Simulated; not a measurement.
# CdTe (F-43m): G0W0 under other settings

A base run on CdTe (F-43m), then changed inputs.

Program: an electronic-structure code. Level of theory: G0W0 on PBE, plane waves, PAW. Results are calculated unless marked as measured.

### Step 1. Set-up

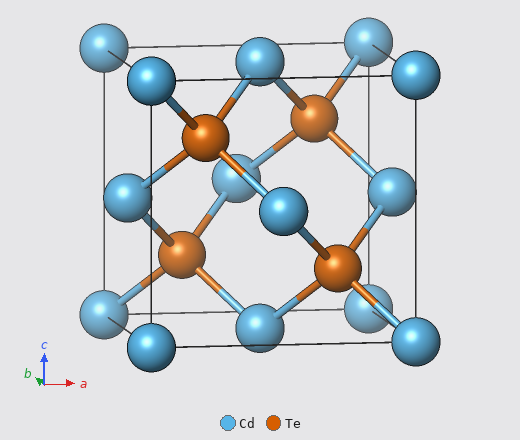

The cell as given, slightly off an axis (cadmium blue, tellurium orange). This picture shows the conventional cell, with its axes. Bonds to atoms that aren't drawn are left out. Some periodic images of atoms are drawn too.

The cell and positions come from the Crystallography Open Database and are kept as given unless a step says otherwise. Spin-orbit coupling is left out unless a step names it. The default PAW set here is soft_2. Its files were made with PBE.

### Step 2. The base run: 4×4×4 mesh, 203 empty bands, screening to 120 eV

G0W0 replaces the xc potential by the self-energy, built once from these orbitals. Only a window of levels is corrected, while the sums run over the empty bands that the input names.

The input, input.yaml:

```yaml
crystal:
  lattice:
    - [0.0, 3.24, 3.24]
    - [3.24, 0.0, 3.24]
    - [3.24, 3.24, 0.0]
  atoms:
    - { symbol: Cd, position: [0.0, 0.0, 0.0] }
    - { symbol: Te, position: [0.25, 0.25, 0.25] }
kpoints:
  mp_grid: { grid: [4, 4, 4] }
hamiltonian:
  xc: pbe
scf:
  occupations: { method: fixed }
gw:
  n_empty_bands: 203
  ecut_chi: 120
  qp_bands: [v2, c2]
  qp_kpoints: band_edges
  screening: { model: contour_deformation }
```

On the command line:

```console
$ dft run input.yaml --threads 3 --pin off --max-ram 92160MiB --backend cuda --events-out ev --progress --plain --runs-dir out --devices 1 --max-vram 13GiB  # rebuilt from the run's record
```

Numbers of over 12 decimals in the logs are rounded to 6 here.

Log:

```text
GPUs: using 1 of 1 available (devices: 1).
Engine: dft, x86_64-unknown-linux-gnu
Pseudopotentials: kind: paw
Pseudopotential: Cd, paw, valence charge 20, recommended cutoff 420 eV (normal), Cd.paw
Pseudopotential: Te, paw, valence charge 16, recommended cutoff 420 eV (normal), Te.paw
Functional definition: PBE
  parameter kappa = 0.804
  parameter beta = 0.066725
  exchange = pbe_x(kappa = kappa, mu = beta*pi^2/3)
  correlation = pbe_c(beta = beta)
device memory: the entry about to start is reckoned to put 1.1 GiB on a device that reports 51.2 GiB free (of which the cap on the GPU budget leaves the run 13.0 GiB)
GPU FFT provider: cuFFT
GPU libraries: cuBLAS 13.8.2, cuFFT 12.4.0, cuSOLVER 12.3.4
Crystal: 2 atoms, lattice volume = 68.024 Å³
Basis set: ecut = 420 eV, 1363 PW (Γ)
Bands: 22, of which v1, the nominal top of the filled ones, is band 18 counted from 1 (17 counted from 0)
Symmetry: 24 space group operations
Space group: F-43m (ITA 216), of the structure as read, at distance tolerance 4.1e-5 Å
k-points: 8 of 64 (time reversal used)
Non-local potential: Cd, projectors of the file, l = 0: 3, l = 1: 2, l = 2: 2, l = 3: 1
Non-local potential: Te, projectors of the file, l = 0: 2, l = 1: 2, l = 2: 2, l = 3: 2
PAW form: soft (Blöchl's): semilocal exchange-correlation on the pseudo side does not see the compensation charge
PAW one-centre angular grid: Cd, 590 points (default); XC on 64 Gauss nodes
PAW one-centre angular grid: Te, 590 points (default); XC on 64 Gauss nodes
Initial density: superposition of atomic densities (neutral atoms: chi_scale 0, normalization atom), corrected by the library's trained network
Initial wavefunctions: pseudopotential atomic-orbital guess
GPU buffer pool allocated for 32768 grid points (all kernels)
GPU transforms: local potential and band sums: pruned to the plane-wave sphere, on 30×32×32
Functional: x = pbe(κ = 0.804, μ = 0.219515), c = pbe(β = 0.066725)
SCF iter   1: F=—  HF=-15235.242811 eV  |F-HF|=—  |Δ(HF+E_count)|=         —  Δρ=6.83e-4  dr2=5.87e-4  ethr=1.77e-3  ⟨swp⟩=4.9  Hψ=686  notcnv=0  defer=14
preconditioner: auto → none  [insulator: Δε(μ)=0.753 eV  Ē_g=11.373 eV  n_scr=14 (ndim 8)  ℏωp=19.1 eV  f_vac=0.191  ε∞_Penn≈3.8]
SCF iter   2: F=—  HF=-15235.242897 eV  |F-HF|=—  |Δ(HF+E_count)|=   8.62e-5  Δρ=3.05e-4  dr2=5.50e-5  ethr=1.63e-6  ⟨swp⟩=4.1  Hψ=497  notcnv=0  defer=12
SCF iter   3: F=—  HF=-15235.242932 eV  |F-HF|=—  |Δ(HF+E_count)|=   3.45e-5  Δρ=1.04e-4  dr2=5.48e-6  ethr=1.53e-7  ⟨swp⟩=2.0  Hψ=320  notcnv=0  defer=12
SCF iter   4: F=—  HF=-15235.242954 eV  |F-HF|=—  |Δ(HF+E_count)|=   2.25e-5  Δρ=4.29e-5  dr2=9.66e-7  ethr=1.52e-8  ⟨swp⟩=2.0  Hψ=253  notcnv=0  defer=14
[...]
E_nonlocal   = -276.664330
  E_hartree    = 2733.827812
  E_xc         = -301.206715
  E_vxc        = -326.025417  (∫ρ·V_xc dr)
  E_paw        = -8745.987678  (= ΣΔE_a)
  E_vpaw       = -920.707399  (= ΣTr[D̂ρ^β])
  E_aug_tail   = -0.000149  (compensation charges beyond the density's cutoff)
  E_ewald      = -3912.024287
  E_smearing   = -0.000000  (= −TS)
  E_closure    = 0.000000  (closes the sum)
  Σ components = -15235.242963   (vs F -15235.242963, Δ=0.00e0)
--- Band table (eV; the first three rows and the last of 8) ---
  k-point 0: bands = [... 14 lower, -0.5564, 7.4933, 7.4933, 7.4933, 8.2549, 12.0932, 12.0932, 12.0932]
  k-point 1: bands = [... 14 lower, -0.5568, 4.7640, 7.0639, 7.0639, 9.4755, 12.6447, 12.6447, 12.8540]
  k-point 2: bands = [... 14 lower, -0.1996, 3.0635, 6.7169, 6.7169, 9.3049, 12.6857, 12.6857, 14.5530]
  k-point 7: bands = [... 14 lower, 0.0230, 3.3010, 5.1687, 5.2940, 11.7422, 12.1727, 13.0480, 13.8033]
--- G₀W₀: contour deformation, 8 samples at zero and on the imaginary axis and 2 off it, 64 q-points, 203 empty bands' worth ---
  eigenvalues of the whole cell's RPA ε∞ on this k-mesh (on a slab, of 1 + 4πα/V) = 26.1152, 26.1152, 26.1152; static W/v taken at q = 0 is 0.038292
  bands read: the sum over 221 bands ends inside a degenerate multiplet in 4 slots, whose members it reads at an even weight; the widest, k=0: bands 221 to 222 (counted from 1) at 1/2 each
  gw.qp_kpoints: band_edges: 5 of 8 stored k-points solved, in 1 pass; an edge of the gap read off the rows below is read off those points alone
    valence top: of the k-points left out ik 5 came nearest to being solved in a further pass, in band 18 (counted from 1, as in the quasiparticle table): it holds the edge there only if its correction is more favourable than any solved in that band by at least 0.807 eV; those differ by 0.110 eV
    conduction bottom: of the k-points left out ik 4 came nearest to being solved in a further pass, in band 19 (counted from 1, as in the quasiparticle table): it holds the edge there only if its correction is more favourable than any solved in that band by at least 1.959 eV; those differ by 0.269 eV
    ik  band        ε_KS         Σx   Σc(E_QP)       V_xc       Z   E_QP_lin       E_QP  E_QP is
     0    17      7.4933   -17.9153     1.5163   -15.8818  0.7367     6.9557     6.9761  root
     0    18      7.4933   -17.9153     1.5163   -15.8818  0.7367     6.9557     6.9761  root
     0    19      8.2549    -9.3458    -3.8728   -13.3112  0.7586     8.3479     8.3475  root
     0    20     12.0932    -6.6148    -4.1721   -10.8472  0.7406    12.1536    12.1533  root
     1    17      7.0639   -17.2942     1.6110   -15.1350  0.7335     6.4912     6.5157  root
     1    18      7.0639   -17.2942     1.6110   -15.1350  0.7335     6.4912     6.5157  root
     1    19      9.4755    -8.7018    -3.9077   -12.6953  0.7527     9.5616     9.5613  root
     1    20     12.6447    -6.7352    -4.3086   -11.1138  0.7353    12.7150    12.7148  root
[...]
6    17      5.6269   -15.6794     2.0644   -12.9877  0.7148     4.9584     4.9995  root
     6    18      5.6269   -15.6794     2.0644   -12.9877  0.7148     4.9584     4.9995  root
     6    19     10.0947    -5.9079    -3.6163    -9.3728  0.7623     9.9444     9.9433  root
     6    20     10.1631    -8.0919    -3.8108   -11.9388  0.7517    10.1993    10.1992  root
[key lines of the parts left out:]
SCF converged after 6 iterations
Free energy (F): -15235.242963 eV
Fermi energy:    7.493305 eV
```

Elapsed: 8.3 s, on 1 × NVIDIA H100 80GB HBM3 (shared by 6 runs) with 3 threads of AMD EPYC 7R13 (Zen 3), shared host; peak memory 1.2 GiB; 10 s of CPU time.

In the SCF lines HF is the Harris–Foulkes energy and dr2 the Hartree energy of the density residual, in eV; the loop may stop once dr2 is under the threshold and the program's other checks hold. Hψ counts applications of the Hamiltonian.

Numbers from this step:

| Property | Result |
| --- | --- |
| bands summed | 221 |
| RPA ε∞ on this mesh (eigenvalues) | 26.12, 26.12, 26.12 |
| plane waves in the screening matrix | 181 |
| q-points in the mesh | 64 |
| G0W0 gap on the mesh | 1.371 eV |
| k of the valence top | 0, 0, 0 |
| k of the conduction bottom | 0, 0, 0 |
| starting gap on the mesh | 0.7616 eV |
| Z at the valence top | 0.7367 |
| Z at the conduction bottom | 0.7586 |
| least direct G0W0 gap on the computed points | 1.371 eV |

The gap on the mesh goes from 0.76 eV to 1.37 eV, a correction of +0.61 eV. Between the two edge states, bare exchange in place of the xc potential would open the gap by 6.00 eV, and correlation takes back 5.39 eV.

### Step 3. Variant: coarser q mesh

input.yaml, as its differences from that of step 2:

```diff
@@ -15,4 +15,4 @@
 gw:
-  n_empty_bands: 203
-  ecut_chi: 120
+  n_empty_bands: 154
+  ecut_chi: 100
   qp_bands: [v2, c2]
@@ -20 +20,2 @@
   screening: { model: contour_deformation }
+  q_mesh: [2, 2, 2]
```

Log:

```text
GPUs: using 1 of 1 available (devices: 1).
[...]
GPU FFT provider: cuFFT
GPU libraries: cuBLAS 13.8.2, cuFFT 12.4.0, cuSOLVER 12.3.4
Crystal: 2 atoms, lattice volume = 68.024 Å³
Basis set: ecut = 420 eV, 1363 PW (Γ)
Bands: 22, of which v1, the nominal top of the filled ones, is band 18 counted from 1 (17 counted from 0)
[... 1 set-up line as in the run before ...]
[...]
k-points: 8 of 64 (time reversal used)
[...]
GPU buffer pool allocated for 32768 grid points (all kernels)
[...]
SCF iter   1: F=—  HF=-15235.242811 eV  |F-HF|=—  |Δ(HF+E_count)|=         —  Δρ=6.83e-4  dr2=5.87e-4  ethr=1.77e-3  ⟨swp⟩=4.9  Hψ=686  notcnv=0  defer=14
[...]
SCF iter   6: F=-15235.242963 eV  HF=-15235.242963 eV  |F-HF|=3.50e-9  |Δ(HF+E_count)|=   4.90e-7  Δρ=1.06e-6  dr2=1.16e-9  ethr=1.28e-10  ⟨swp⟩=4.6  Hψ=689  notcnv=0
SCF 1 converged in 6 iterations: F = -15235.242963 eV  dr2 = 1.16e-9
[...]
NSCF: frozen V_eff on 8 k-points
[...]
G₀W₀ screening: q 1/3
[... further progress lines ...]
[...]
SCF converged after 6 iterations
Free energy (F): -15235.242963 eV
[...]
Internal energy: -15235.242963 eV  (E = F + TS)
E sigma→0 (E₀):  -15235.242963 eV
Fermi energy:    7.493305 eV
[...]
--- Band table (eV; the first three rows and the last of 8) ---
  k-point 0: bands = [... 14 lower, -0.5564, 7.4933, 7.4933, 7.4933, 8.2549, 12.0932, 12.0932, 12.0932]
  k-point 1: bands = [... 14 lower, -0.5568, 4.7640, 7.0639, 7.0639, 9.4755, 12.6447, 12.6447, 12.8540]
  k-point 2: bands = [... 14 lower, -0.1996, 3.0635, 6.7169, 6.7169, 9.3049, 12.6857, 12.6857, 14.5530]
  k-point 7: bands = [... 14 lower, 0.0230, 3.3010, 5.1687, 5.2940, 11.7422, 12.1727, 13.0480, 13.8033]
[...]
0    17      7.4933   -18.8554     2.5012   -15.8818  0.6934     6.9928     7.0209  root
     0    18      7.4933   -18.8554     2.5012   -15.8818  0.6934     6.9928     7.0209  root
     0    19      8.2549    -8.3641    -4.7564   -13.3112  0.7090     8.4489     8.4456  root
     0    20     12.0932    -6.2011    -4.6129   -10.8472  0.6993    12.1264    12.1263  root
     1    17      7.0639   -18.0476     2.4520   -15.1350  0.6931     6.5771     6.6035  root
     1    18      7.0639   -18.0476     2.4520   -15.1350  0.6931     6.5771     6.6035  root
     1    19      9.4755    -7.8739    -4.6716   -12.6953  0.7069     9.6272     9.6253  root
     1    20     12.6447    -6.5241    -4.5787   -11.1138  0.7007    12.6558    12.6558  root
[...]
6    17      5.6269   -16.1556     2.6371   -12.9877  0.6774     5.0545     5.0961  root
     6    18      5.6269   -16.1556     2.6371   -12.9877  0.6774     5.0545     5.0961  root
     6    19     10.0947    -5.3368    -4.1992    -9.3728  0.7139     9.9335     9.9315  root
     6    20     10.1631    -7.5407    -4.3669   -11.9388  0.7060    10.1944    10.1943  root
```

Wall time 6.1 s (1 × NVIDIA H100 80GB HBM3 (shared by 6 runs) with 3 threads); peak memory 1.1 GiB; 7.1 s of CPU time.

Against the base:

```csv
setting,base,variant
empty bands,203,154
screening cutoff (eV),120,100
q mesh,-,"[2, 2, 2]"
```

| quantity | variant | base |
| --- | --- | --- |
| starting gap on the mesh | 0.762 | 0.762 |
| G0W0 gap on the mesh | 1.425 | 1.371 |
| least direct G0W0 gap on the computed points | 1.425 | 1.371 |
| Z at the valence top | 0.693 | 0.737 |
| Z at the conduction bottom | 0.709 | 0.759 |

### Step 4. Variant: low screening cutoff

input.yaml, as its differences from that of step 3:

```diff
@@ -15,4 +15,4 @@
 gw:
-  n_empty_bands: 154
-  ecut_chi: 100
+  n_empty_bands: 203
+  ecut_chi: 25
   qp_bands: [v2, c2]
@@ -20,2 +20 @@
   screening: { model: contour_deformation }
-  q_mesh: [2, 2, 2]
```

Log:

```text
GPUs: using 1 of 1 available (devices: 1).
[...]
GPU FFT provider: cuFFT
GPU libraries: cuBLAS 13.8.2, cuFFT 12.4.0, cuSOLVER 12.3.4
Crystal: 2 atoms, lattice volume = 68.024 Å³
Basis set: ecut = 420 eV, 1363 PW (Γ)
Bands: 22, of which v1, the nominal top of the filled ones, is band 18 counted from 1 (17 counted from 0)
[... 1 set-up line as in the run before ...]
[...]
k-points: 8 of 64 (time reversal used)
[...]
GPU buffer pool allocated for 32768 grid points (all kernels)
[...]
SCF iter   1: F=—  HF=-15235.242811 eV  |F-HF|=—  |Δ(HF+E_count)|=         —  Δρ=6.83e-4  dr2=5.87e-4  ethr=1.77e-3  ⟨swp⟩=4.9  Hψ=686  notcnv=0  defer=14
[...]
SCF iter   6: F=-15235.242963 eV  HF=-15235.242963 eV  |F-HF|=3.50e-9  |Δ(HF+E_count)|=   4.90e-7  Δρ=1.06e-6  dr2=1.16e-9  ethr=1.28e-10  ⟨swp⟩=4.6  Hψ=689  notcnv=0
SCF 1 converged in 6 iterations: F = -15235.242963 eV  dr2 = 1.16e-9
[...]
G₀W₀ screening: q 1/8
[... further progress lines ...]
[...]
SCF converged after 6 iterations
Free energy (F): -15235.242963 eV
[...]
Internal energy: -15235.242963 eV  (E = F + TS)
E sigma→0 (E₀):  -15235.242963 eV
Fermi energy:    7.493305 eV
[...]
--- Band table (eV; the first three rows and the last of 8) ---
  k-point 0: bands = [... 14 lower, -0.5564, 7.4933, 7.4933, 7.4933, 8.2549, 12.0932, 12.0932, 12.0932]
  k-point 1: bands = [... 14 lower, -0.5568, 4.7640, 7.0639, 7.0639, 9.4755, 12.6447, 12.6447, 12.8540]
  k-point 2: bands = [... 14 lower, -0.1996, 3.0635, 6.7169, 6.7169, 9.3049, 12.6857, 12.6857, 14.5530]
  k-point 7: bands = [... 14 lower, 0.0230, 3.3010, 5.1687, 5.2940, 11.7422, 12.1727, 13.0480, 13.8033]
[...]
0    17      7.4933   -17.9153     1.9603   -15.8818  0.7506     7.4198     7.4200  root
     0    18      7.4933   -17.9153     1.9603   -15.8818  0.7506     7.4198     7.4200  root
     0    19      8.2549    -9.3458    -3.4917   -13.3112  0.7661     8.7443     8.7286  root
     0    20     12.0932    -6.6148    -3.8937   -10.8472  0.7479    12.4396    12.4319  root
     1    17      7.0639   -17.2942     2.0419   -15.1350  0.7466     6.9459     6.9466  root
     1    18      7.0639   -17.2942     2.0419   -15.1350  0.7466     6.9459     6.9466  root
     1    19      9.4755    -8.7018    -3.5440   -12.6953  0.7606     9.9388     9.9249  root
     1    20     12.6447    -6.7352    -4.0452   -11.1138  0.7423    12.9851    12.9780  root
[...]
6    17      5.6269   -15.6794     2.4371   -12.9877  0.7258     5.3682     5.3723  root
     6    18      5.6269   -15.6794     2.4371   -12.9877  0.7258     5.3682     5.3723  root
     6    19     10.0947    -5.9079    -3.5551    -9.3728  0.7655    10.0049    10.0045  root
     6    20     10.1631    -8.0919    -3.5519   -11.9388  0.7590    10.4632    10.4581  root
```

Wall time 15 s (1 × NVIDIA H100 80GB HBM3 (shared by 6 runs) with 3 threads); peak memory 1.1 GiB.

Against the base:

```
              setting  base  variant
screening cutoff (eV)   120       25
```

```csv
quantity,variant,base
starting gap on the mesh,0.762,0.762
G0W0 gap on the mesh,1.309,1.371
least direct G0W0 gap on the computed points,1.309,1.371
Z at the valence top,0.751,0.737
Z at the conduction bottom,0.766,0.759
```

### Step 5. Summary of results

- base: 1.37 eV, 8.3 s
- coarser q mesh: 1.42 eV, 6.1 s
- low screening cutoff: 1.31 eV, 15 s

Coarser q mesh: the gap moves by +0.05 eV; such settings are too crude to quote. The variant differs from the base in empty bands, screening cutoff and q mesh together, so the change can't be laid to one of them. Low screening cutoff: the gap moves by −0.06 eV; such settings are too crude to quote. All runs here use a coarse mesh and modest cutoffs; they test settings and are not final values. The 4×4×4 mesh is coarse for this cell (its supercell is 18 Å along the shortest edge). The RPA ε∞ on it, from the PBE start, is 26.12; such meshes misread the long-range screening, most where the gap is narrow. The RPA ε∞ on this mesh reaches over 25; with a narrow direct gap a coarse mesh can overstate it, and the correction is then too small. The many-body steps are scalar-relativistic: spin-orbit coupling is not in them.

[Paths, hosts, dates, memory and timing lines, banners, echoed tables and standing remarks are left out of the program output.]

[Logs are printed without paths, hosts, clocks, repeated set-up lines and the standing remarks that a program may print on its own settings, such as how far it seeks lower states.]

[Runs of the session that timed out or met a known fault of the program may be left out.]

[Cells called generated may have been cut or substituted from an entry of the Crystallography Open Database or the Materials Project.]

[Hosts, paths, dates, database ids (printed as entryN), source tags and the programs' standing remarks are cut or masked in the printed files.]
